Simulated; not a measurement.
NiSi₂: single-point calculation

NiSi₂ (slab, 12 atoms in the cell), computed with DFT, PBEsol, plane waves, PAW, no spin polarisation.

The structure derives from an entry of the Crystallography Open Database. Figures and captions count atoms from 1; the log counts them from 0 in places.

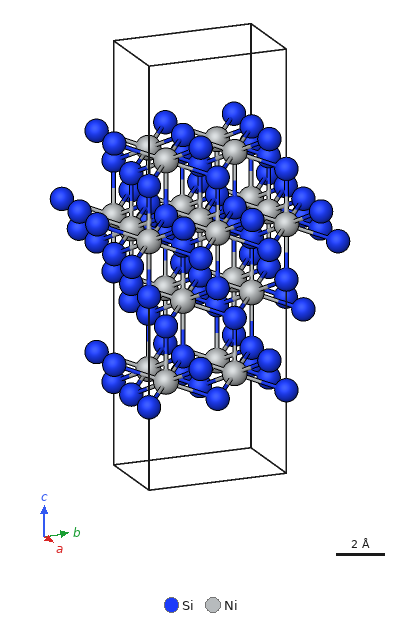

**Figure 1.** The input geometry (ball-and-stick view of the 2 × 2 repeat of the cell, with the vacuum cut short, seen slightly off an axis; bonded neighbours outside the cell are drawn too). An atom can appear more than once, as a periodic image.

**Key numbers**

- outcome: converged
- electrons treated: 104
- free energy: −28195.2490 eV
- Fermi energy: 4.011 eV
- gap on the k-point mesh: none (metallic)
- largest force (length of the vector): 0.701 eV/Å
- hardware: 2 threads of Arm Neoverse V1, 24 GiB of memory available, shared host
- wall time: 33 s (CPU time 64 s)
- peak memory: 0.66 GiB

**Remarks**

Settings chosen away from the usual ones: scf.occupations.width removed; scf.occupations.method set to tetrahedron (from gaussian); scf.initial_density.chi_scale set to 0.3. The program warns: forces and stress from tetrahedron occupations may miss the slope of the energy. The run has no spin polarisation, so a magnetic state may lie lower.

**Input**
```yaml
crystal:
  lattice:
    - [3.8123023511, 0.0, 0.0]
    - [-1.9061511756, 3.301550683, 0.0]
    - [0.0, 0.0, 25.8945614231]
  atoms:
    - { symbol: Si, position: [0.0, 0.0, 0.2896361084] }
    - { symbol: Ni, position: [0.6666666667, 0.3333333333, 0.3196880929] }
    - { symbol: Si, position: [0.3333333333, 0.6666666667, 0.3497400774] }
    - { symbol: Si, position: [0.6666666667, 0.3333333333, 0.4098440465] }
    - { symbol: Ni, position: [0.3333333333, 0.6666666667, 0.439896031] }
    - { symbol: Si, position: [0.0, 0.0, 0.4699480155] }
    - { symbol: Si, position: [0.3333333333, 0.6666666667, 0.5300519845] }
    - { symbol: Ni, position: [0.0, 0.0, 0.560103969] }
    - { symbol: Si, position: [0.6666666667, 0.3333333333, 0.5901559535] }
    - { symbol: Si, position: [0.0, 0.0, 0.6502599226] }
    - { symbol: Ni, position: [0.6666666667, 0.3333333333, 0.6803119071] }
    - { symbol: Si, position: [0.3333333333, 0.6666666667, 0.7103638916] }
basis:
  ecutwfc: 420
kpoints:
  mp_grid: { grid: [9, 9, 1] }
hamiltonian:
  xc: pbesol
scf:
  occupations: { method: tetrahedron }
  initial_density: { chi_scale: 0.3 }
output:
  forces: true
  eigenvalues: true
  stress: true
efield:
  axis: 3
  dipole_correction: true
  ramp_width: 0.04
```

Command:
```bash
dft run input.yaml --threads 2 --pin off --max-ram 5120MiB --backend cpu --events-out ev --progress --plain --runs-dir out
```

**Output**
```
Warning: output.forces, output.stress, relax.cell or npt_langevin: where a Kohn–Sham band that disperses or a degenerate level is filled in part under the method tetrahedron, the forces or the stress that this run publishes need not agree with its energy (scf.occupations.method in the input reference, under Limitations); prefer a smearing scheme for the forces or the stress
Engine: dft, aarch64-unknown-linux-gnu
Pseudopotentials: kind: paw
Pseudopotential: Si, paw, valence charge 4, recommended cutoff 420 eV (normal), Si.paw
Pseudopotential: Ni, paw, valence charge 18, recommended cutoff 420 eV (normal), Ni.paw
Functional definition: PBEsol
  exchange = pbesol_x
  correlation = pbesol_c
Crystal: 12 atoms, lattice volume = 325.922 Å³
Basis set: ecut = 420 eV, 6375 PW (Γ), exchange–correlation on 54×54×360 points (8 copies of the dense FFT grid, shifted against one another)
Bands: 64, of which v1, the nominal top of the filled ones, is band 52 counted from 1 (51 counted from 0)
Symmetry: 6 space group operations
k-points: 12 of 81 (time reversal used)
Non-local potential: Si, projectors of the file, l = 0: 2, l = 1: 2, l = 2: 2
Non-local potential: Ni, projectors of the file, l = 0: 3, l = 1: 2, l = 2: 3, l = 3: 1
PAW form: soft (Blöchl's): semilocal exchange-correlation on the pseudo side does not see the compensation charge
PAW frozen core: Si, regenerated for the run's functional, and the local potential with it (the file was generated under x = pbe(κ = 0.804, μ = 0.2195149727645171), c = pbe(β = 0.06672455060314922))
PAW frozen core: Ni, regenerated for the run's functional, and the local potential with it (the file was generated under x = pbe(κ = 0.804, μ = 0.2195149727645171), c = pbe(β = 0.06672455060314922))
PAW one-centre angular grid: Si, 110 points (default); XC on 64 Gauss nodes
PAW one-centre angular grid: Ni, 590 points (default); XC on 64 Gauss nodes
Initial density: superposition of atomic densities (chi_scale 0.3, normalization cell, long waves kept (reshape's long-wave potential 0.01 eV rms))
Initial wavefunctions: pseudopotential atomic-orbital guess
Functional: x = pbesol(κ = 0.804, μ = 0.12345679012345678), c = pbesol(β = 0.046)
SCF iter   1: F=—  HF=-28199.627933 eV  |F-HF|=—  |Δ(HF+E_count)|=         —  Δρ=6.94e-2  dr2=2.60e1  ethr=3.10e-3  p=-0.000 e·Å  D=-3.42e-15 V/Å  ΔV_dip=0.00 eV  dr2_dipole=2.96e-6  V_vac-E_F(+/−)=7.36/7.36 eV  ⟨swp⟩=9.1  Hψ=3893  notcnv=0  defer=9
efield: sawtooth ramp at fractional position 0.9800 (placed from the atoms, in the widest stretch of the axis that holds none; the zero of the levels goes with the place), width 0.0400; the density the first Hamiltonian is built on has a dipole p = -0.000 e·Å; the dipole correction subtracts the counter field D = -3.42e-15 V/Å, which shifts the + side's vacuum level by +0.00 eV against the − side's; the planar-averaged density in the ramp window peaks in size at 9.3e-6 e/Å³
preconditioner: auto → none  [metal: no gap  n_scr=72 (ndim 8)  ℏωp=17.5 eV  f_vac=0.450  sad-step TF]
SCF iter   2: F=—  HF=-28199.423758 eV  |F-HF|=—  |Δ(HF+E_count)|=   2.04e-1  Δρ=1.19e-1  dr2=2.68e1  ethr=3.10e-3  p=0.000 e·Å  D=3.45e-7 V/Å  ΔV_dip=-0.00 eV  dr2_dipole=2.52e-6  V_vac-E_F(+/−)=6.37/6.37 eV  ⟨swp⟩=4.2  Hψ=1810  notcnv=0  defer=61  κ⁻¹=1.0e0(r=1)
SCF iter   3: F=—  HF=-28204.411806 eV  |F-HF|=—  |Δ(HF+E_count)|=    4.99e0  Δρ=7.15e-2  dr2=1.83e2  ethr=3.10e-3  p=-0.000 e·Å  D=-4.43e-5 V/Å  ΔV_dip=0.00 eV  dr2_dipole=2.40e-5  V_vac-E_F(+/−)=1.70/1.70 eV  ⟨swp⟩=7.5  Hψ=2307  notcnv=0  defer=62  κ⁻¹=2.8e-1(r=2)
SCF iter   4: F=—  HF=-28196.905326 eV  |F-HF|=—  |Δ(HF+E_count)|=    7.51e0  Δρ=5.90e-2  dr2=3.26e1  ethr=3.10e-3  p=0.000 e·Å  D=2.52e-4 V/Å  ΔV_dip=-0.01 eV  dr2_dipole=1.41e-4  V_vac-E_F(+/−)=5.27/5.28 eV  ⟨swp⟩=5.4  Hψ=1694  notcnv=0  defer=69  κ⁻¹=1.1e-2(r=3)
SCF iter   5: F=—  HF=-28195.875572 eV  |F-HF|=—  |Δ(HF+E_count)|=    1.03e0  Δρ=4.37e-2  dr2=5.61e0  ethr=3.10e-3  p=-0.003 e·Å  D=-1.64e-3 V/Å  ΔV_dip=0.04 eV  dr2_dipole=1.84e-2  V_vac-E_F(+/−)=5.48/5.44 eV  ⟨swp⟩=4.7  Hψ=1526  notcnv=0  defer=71  κ⁻¹=2.2e-3(r=4)
SCF iter   6: F=—  HF=-28195.566771 eV  |F-HF|=—  |Δ(HF+E_count)|=   3.09e-1  Δρ=1.91e-2  dr2=1.05e1  ethr=3.10e-3  p=0.058 e·Å  D=3.23e-2 V/Å  ΔV_dip=-0.84 eV  dr2_dipole=7.23e0  V_vac-E_F(+/−)=4.55/5.39 eV  ⟨swp⟩=3.6  Hψ=1287  notcnv=0  defer=67  κ⁻¹=2.0e-3(r=5)
SCF iter   7: F=—  HF=-28195.676839 eV  |F-HF|=—  |Δ(HF+E_count)|=   1.10e-1  Δρ=2.12e-2  dr2=1.50e1  ethr=3.10e-3  p=-0.075 e·Å  D=-4.16e-2 V/Å  ΔV_dip=1.08 eV  dr2_dipole=1.06e1  V_vac-E_F(+/−)=5.52/4.45 eV  ⟨swp⟩=4.0  Hψ=1579  notcnv=0  defer=70  κ⁻¹=8.6e-4(r=6)
SCF iter   8: F=—  HF=-28195.243412 eV  |F-HF|=—  |Δ(HF+E_count)|=   4.33e-1  Δρ=2.43e-3  dr2=3.18e-2  ethr=3.10e-3  p=-0.001 e·Å  D=-5.29e-4 V/Å  ΔV_dip=0.01 eV  dr2_dipole=2.53e-3  V_vac-E_F(+/−)=4.69/4.68 eV  ⟨swp⟩=3.8  Hψ=1147  notcnv=0  defer=70  κ⁻¹=5.3e-5(r=7)
SCF iter   9: F=—  HF=-28195.251744 eV  |F-HF|=—  |Δ(HF+E_count)|=   8.33e-3  Δρ=3.50e-3  dr2=3.99e-2  ethr=3.06e-5  p=-0.001 e·Å  D=-4.62e-4 V/Å  ΔV_dip=0.01 eV  dr2_dipole=3.28e-5  V_vac-E_F(+/−)=4.54/4.52 eV  ⟨swp⟩=4.8  Hψ=1588  notcnv=0  defer=62  κ⁻¹=4.0e-5(r=8)
SCF iter  10: F=—  HF=-28195.252094 eV  |F-HF|=—  |Δ(HF+E_count)|=   3.50e-4  Δρ=3.49e-3  dr2=4.49e-2  ethr=3.06e-5  p=0.003 e·Å  D=1.61e-3 V/Å  ΔV_dip=-0.04 eV  dr2_dipole=1.73e-4  V_vac-E_F(+/−)=4.50/4.54 eV  ⟨swp⟩=3.3  Hψ=1129  notcnv=0  defer=62  κ⁻¹=2.1e-5(r=8)
SCF iter  11: F=—  HF=-28195.249044 eV  |F-HF|=—  |Δ(HF+E_count)|=   3.05e-3  Δρ=7.88e-4  dr2=2.01e-3  ethr=3.06e-5  p=-0.001 e·Å  D=-3.72e-4 V/Å  ΔV_dip=0.01 eV  dr2_dipole=4.56e-5  V_vac-E_F(+/−)=4.52/4.51 eV  ⟨swp⟩=3.0  Hψ=1016  notcnv=0  defer=62  κ⁻¹=5.0e-6(r=8)
SCF iter  12: F=—  HF=-28195.249744 eV  |F-HF|=—  |Δ(HF+E_count)|=   7.00e-4  Δρ=1.39e-3  dr2=6.30e-3  ethr=1.93e-6  p=0.000 e·Å  D=3.95e-5 V/Å  ΔV_dip=-0.00 eV  dr2_dipole=1.52e-4  V_vac-E_F(+/−)=4.52/4.52 eV  ⟨swp⟩=4.4  Hψ=1615  notcnv=0  defer=62  κ⁻¹=1.3e-5(r=8)
SCF iter  13: F=—  HF=-28195.249098 eV  |F-HF|=—  |Δ(HF+E_count)|=   6.45e-4  Δρ=4.51e-4  dr2=1.11e-3  ethr=1.93e-6  p=0.001 e·Å  D=7.07e-4 V/Å  ΔV_dip=-0.02 eV  dr2_dipole=9.52e-5  V_vac-E_F(+/−)=4.48/4.50 eV  ⟨swp⟩=3.8  Hψ=1252  notcnv=0  defer=62  κ⁻¹=8.4e-6(r=8)
SCF iter  14: F=—  HF=-28195.248986 eV  |F-HF|=—  |Δ(HF+E_count)|=   1.12e-4  Δρ=2.41e-4  dr2=5.56e-4  ethr=1.06e-6  p=-0.001 e·Å  D=-3.13e-4 V/Å  ΔV_dip=0.01 eV  dr2_dipole=2.50e-5  V_vac-E_F(+/−)=4.50/4.49 eV  ⟨swp⟩=3.0  Hψ=1074  notcnv=0  defer=62  κ⁻¹=2.0e-6(r=8)
SCF iter  15: F=—  HF=-28195.248949 eV  |F-HF|=—  |Δ(HF+E_count)|=   3.76e-5  Δρ=1.39e-4  dr2=1.23e-4  ethr=5.35e-7  p=0.000 e·Å  D=8.14e-5 V/Å  ΔV_dip=-0.00 eV  dr2_dipole=5.95e-7  V_vac-E_F(+/−)=4.50/4.50 eV  ⟨swp⟩=3.0  Hψ=979  notcnv=0  defer=62  κ⁻¹=2.2e-6(r=8)
SCF iter  16: F=—  HF=-28195.248999 eV  |F-HF|=—  |Δ(HF+E_count)|=   5.02e-5  Δρ=1.29e-4  dr2=3.17e-4  ethr=1.19e-7  p=-0.000 e·Å  D=-2.53e-4 V/Å  ΔV_dip=0.01 eV  dr2_dipole=1.81e-4  V_vac-E_F(+/−)=4.50/4.49 eV  ⟨swp⟩=4.4  Hψ=1460  notcnv=0  defer=62  κ⁻¹=2.6e-4(r=8)
SCF iter  17: F=—  HF=-28195.249095 eV  |F-HF|=—  |Δ(HF+E_count)|=   9.65e-5  Δρ=3.30e-4  dr2=4.36e-3  ethr=1.19e-7  p=0.001 e·Å  D=6.43e-4 V/Å  ΔV_dip=-0.02 eV  dr2_dipole=3.06e-3  V_vac-E_F(+/−)=4.49/4.50 eV  ⟨swp⟩=5.3  Hψ=1133  notcnv=0  defer=62  κ⁻¹=3.7e-4(r=8)
SCF iter  18: F=—  HF=-28195.248976 eV  |F-HF|=—  |Δ(HF+E_count)|=   1.19e-4  Δρ=8.52e-5  dr2=2.12e-5  ethr=1.19e-7  p=0.000 e·Å  D=3.57e-8 V/Å  ΔV_dip=-0.00 eV  dr2_dipole=1.12e-6  V_vac-E_F(+/−)=4.49/4.49 eV  ⟨swp⟩=5.2  Hψ=1121  notcnv=0  defer=62  κ⁻¹=1.5e-4(r=8)
SCF iter  19: F=—  HF=-28195.248998 eV  |F-HF|=—  |Δ(HF+E_count)|=   2.11e-5  Δρ=4.26e-5  dr2=6.59e-6  ethr=2.04e-8  p=0.000 e·Å  D=3.10e-6 V/Å  ΔV_dip=-0.00 eV  dr2_dipole=3.27e-7  V_vac-E_F(+/−)=4.49/4.49 eV  ⟨swp⟩=2.5  Hψ=1095  notcnv=0  defer=62  κ⁻¹=5.6e-5(r=8)
SCF iter  20: F=—  HF=-28195.249007 eV  |F-HF|=—  |Δ(HF+E_count)|=   9.16e-6  Δρ=2.71e-5  dr2=2.95e-6  ethr=6.34e-9  p=-0.000 e·Å  D=-1.33e-5 V/Å  ΔV_dip=0.00 eV  dr2_dipole=2.98e-7  V_vac-E_F(+/−)=4.49/4.49 eV  ⟨swp⟩=2.7  Hψ=1101  notcnv=0  defer=62  κ⁻¹=5.0e-5(r=8)
SCF iter  21: F=—  HF=-28195.249004 eV  |F-HF|=—  |Δ(HF+E_count)|=   2.81e-6  Δρ=5.19e-5  dr2=1.05e-5  ethr=2.84e-9  p=0.000 e·Å  D=2.46e-5 V/Å  ΔV_dip=-0.00 eV  dr2_dipole=1.97e-7  V_vac-E_F(+/−)=4.49/4.49 eV  ⟨swp⟩=3.9  Hψ=1212  notcnv=0  defer=62  κ⁻¹=6.5e-5(r=8)
SCF iter  22: F=-28195.249005 eV  HF=-28195.249005 eV  |F-HF|=1.34e-8  |Δ(HF+E_count)|=   9.77e-7  Δρ=3.14e-6  dr2=4.52e-8  ethr=9.62e-11  p=0.000 e·Å  D=1.09e-6 V/Å  ΔV_dip=-0.00 eV  dr2_dipole=3.77e-10  V_vac-E_F(+/−)=4.49/4.49 eV  ⟨swp⟩=13.4  Hψ=4982  notcnv=0
SCF 1 converged in 22 iterations: F = -28195.249005 eV  dr2 = 4.52e-8
  greatest PAW one-centre occupation: 1.001 electrons in one spin orbital (limit 2), on the Ni atom at site 1 (counted from 0), in its partial waves of l = 1
```

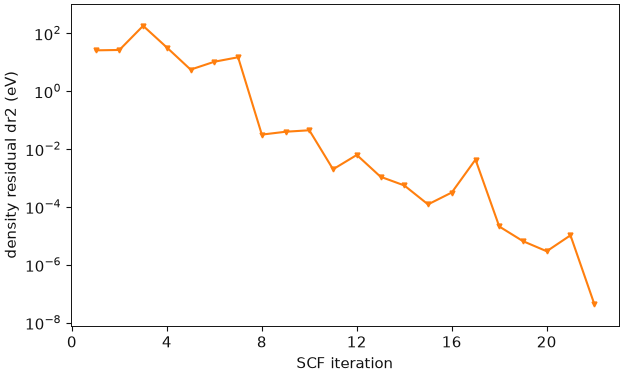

**Figure 2.** Convergence of the self-consistent field: density residual dr2 against the SCF iteration. The residual falls unevenly and jumps up by a factor of two or more 5 times on the way down.

```
SCF converged after 22 iterations
Stability not checked: this state was not tested for a lower state beside it, because cold or Methfessel-Paxton smearing, or corrected tetrahedra, fill the levels in a way that the test cannot read (fill_not_monotonic; see scf.lower_state_search)
Free energy (F): -28195.249005 eV
Harris-Foulkes:  -28195.249005 eV  (|F-HF|=1.34e-8)
Internal energy: -28195.249429 eV  (E = F + TS)
E sigma→0 (E₀):  -28195.249005 eV
Entropy (-TS):   0.000424 eV (0.035 meV/atom)
Fermi energy:    4.011150 eV
Dipole field:    D = 0.000022 V/Å  (p = 0.000039 e·Å, saw-weighted, corrected)
Work function:   Φ+ = 4.4923 eV   Φ− = 4.4928 eV
Levels:          The Fermi level and band energies are counted from a zero that moves with the ramp; work functions are not
--- Per-component energies (eV) ---
  E_band       = -2308.726135
  E_kinetic    = 1474.871272
  E_local      = -113065.777237  (includes V_loc(G=0)·N_el)
  E_nonlocal   = 2725.429788
  E_hartree    = 54737.639651
  E_xc         = -787.625176
  E_vxc        = -828.364180  (∫ρ·V_xc dr)
  E_paw        = -10356.790141  (= ΣΔE_a)
  E_vpaw       = -2090.159184  (= ΣTr[D̂ρ^β])
  E_aug_tail   = 0.001935  (compensation charges beyond the density's cutoff)
  E_efield     = 0.000000  (sawtooth field / dipole correction)
  E_vefield    = 0.000000  (∫n·V_field dr)
  E_ewald      = 37075.958839
  E_core_change = 1.041641  (= ΣΔE_core)
  E_smearing   = 0.000424  (= −TS)
  E_closure    = -0.000000  (closes the sum)
  Σ components = -28195.249005   (vs F -28195.249005, Δ=0.00e0)
--- Forces (eV/Å), atoms counted from 1 ---
  atom   1  Si    -0.00000000    -0.00000000     0.70076132
  atom   2  Ni    -0.00000000    -0.00000000     0.11316793
  atom   3  Si    -0.00000000    -0.00000000    -0.56189319
  atom   4  Si    -0.00000000     0.00000000    -0.35955292
  atom   5  Ni    -0.00000000    -0.00000000     0.00629975
  atom   6  Si    -0.00000000    -0.00000000     0.14392538
  atom   7  Si     0.00000000     0.00000000    -0.14392983
  atom   8  Ni     0.00000000     0.00000000    -0.00633348
  atom   9  Si     0.00000000    -0.00000000     0.35954560
  atom  10  Si     0.00000000     0.00000000     0.56190305
  atom  11  Ni     0.00000000     0.00000000    -0.11312754
  atom  12  Si    -0.00000000     0.00000000    -0.70075215
  max |Σ_I F_I| component: 1.39e-5 eV/Å
--- Stress (GPa, compression-positive) ---
       -2.162996      -0.000000      -0.000000
       -0.000000      -2.162996      -0.000000
       -0.000000      -0.000000      -1.417073
  P = ⅓ Tr σ = -1.9144 GPa (-19.144 kbar)
--- Band table (eV; the first three rows and the last of 12) ---
  k-point 0: bands = ["-100.4092", "-100.4091", "-99.8429", "-99.8429", "-60.9533", "-60.9533", "-60.9532", "-60.9532", "-60.9522", "-60.9517", "-60.4146", "-60.4146", "-60.4146", "-60.4146", "-60.3328", "-60.3328", "-9.6905", "-8.9566", "-7.9112", "-6.8242", "-4.9058", "-3.3318", "-1.9824", "-1.2013", "-1.2013", "-0.9839", "-0.9839", "-0.4928", "-0.4928", "-0.4785", "-0.4785", "0.0593", "0.1201", "0.3923", "0.3923", "0.4691", "0.4691", "0.5552", "1.0396", "1.0396", "1.0878", "1.0878", "1.6290", "2.9979", "2.9979", "3.1538", "3.9394", "3.9394", "4.5897", "4.9014", "4.9014", "5.1530", "5.3658", "5.9052", "5.9107", "5.9107", "6.0395", "6.0907", "6.0907", "6.4104", "6.4104", "6.7354", "6.7354", "7.0441"]
  k-point 1: bands = ["-100.4092", "-100.4091", "-99.8429", "-99.8429", "-60.9534", "-60.9534", "-60.9533", "-60.9533", "-60.9522", "-60.9517", "-60.4147", "-60.4147", "-60.4146", "-60.4146", "-60.3328", "-60.3328", "-9.5273", "-8.7955", "-7.7540", "-6.6636", "-4.7971", "-3.2792", "-2.0381", "-1.5048", "-1.1767", "-1.1751", "-0.9317", "-0.7137", "-0.6861", "-0.4479", "-0.4044", "0.1540", "0.2244", "0.2383", "0.2983", "0.3837", "0.5074", "0.5085", "1.0208", "1.0254", "1.0774", "1.0869", "1.5457", "2.2210", "2.6139", "2.9140", "3.2220", "3.4846", "3.6137", "4.4744", "4.6060", "4.7107", "4.9823", "5.3778", "5.3842", "5.6089", "5.9605", "6.1684", "6.5848", "6.7191", "7.0349", "7.3250", "7.3807", "7.5235"]
  k-point 2: bands = ["-100.4092", "-100.4092", "-99.8429", "-99.8429", "-60.9537", "-60.9536", "-60.9534", "-60.9533", "-60.9521", "-60.9517", "-60.4149", "-60.4149", "-60.4147", "-60.4147", "-60.3327", "-60.3327", "-9.0420", "-8.3178", "-7.2906", "-6.1939", "-4.5158", "-3.2964", "-2.5112", "-2.1703", "-1.7653", "-1.1772", "-1.0965", "-0.9534", "-0.8058", "-0.4214", "-0.3694", "-0.1919", "-0.0855", "0.2236", "0.2728", "0.4386", "0.5223", "0.5875", "0.9553", "0.9717", "1.0369", "1.0530", "1.3062", "1.6725", "1.8479", "1.9713", "2.4439", "2.7166", "2.7596", "3.2070", "3.5726", "4.0765", "4.2126", "4.5811", "5.0371", "5.3295", "6.2984", "6.5494", "6.5959", "6.7058", "7.2759", "7.3554", "7.9753", "8.1922"]
  k-point 11: bands = ["-100.4092", "-100.4092", "-99.8429", "-99.8429", "-60.9539", "-60.9539", "-60.9538", "-60.9537", "-60.9519", "-60.9518", "-60.4151", "-60.4151", "-60.4151", "-60.4151", "-60.3327", "-60.3327", "-5.6815", "-5.6815", "-5.5601", "-5.3091", "-5.0197", "-5.0196", "-4.1010", "-4.1010", "-2.7350", "-2.3837", "-2.3837", "-1.7298", "-1.2976", "-1.2976", "-0.8754", "-0.3133", "-0.3133", "-0.0166", "-0.0166", "0.0528", "0.3512", "0.6005", "0.6199", "0.6199", "0.7998", "0.7998", "1.0955", "1.1028", "1.2162", "1.2162", "1.2557", "1.2557", "1.9334", "1.9335", "2.7526", "2.9150", "3.6043", "3.6043", "5.4148", "5.4148", "5.4206", "6.7185", "6.7185", "7.9508", "8.2817", "8.2817", "8.8472", "9.5185"]
```

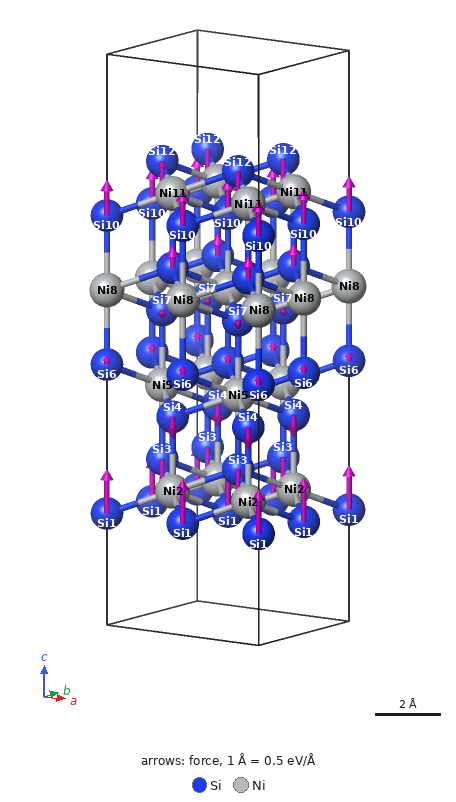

**Figure 3.** Forces on the atoms as pink arrows (ball-and-stick view of the 2 × 2 repeat of the cell, with the vacuum cut short, seen slightly off an axis; atoms are numbered from 1 in the order of the input); the smallest are left out. The largest act on Si1, Si12 (0.70 eV/Å); Si3, Si10 (0.56 eV/Å); Si4, Si9 (0.36 eV/Å). The geometry is not a stationary point of this energy.

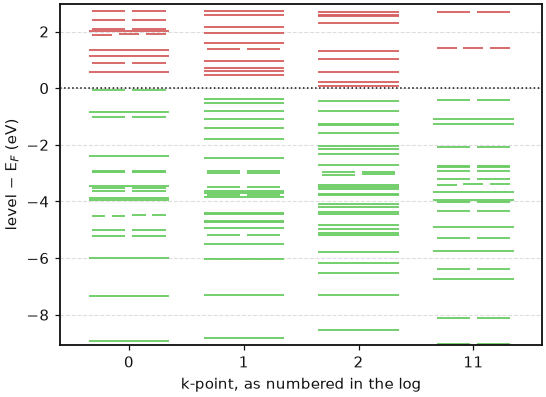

**Figure 4.** Kohn–Sham levels near the Fermi level (dotted) at the few k-points that the log prints; levels within 0.02 eV of each other stand side by side. The system is metallic on the full mesh.
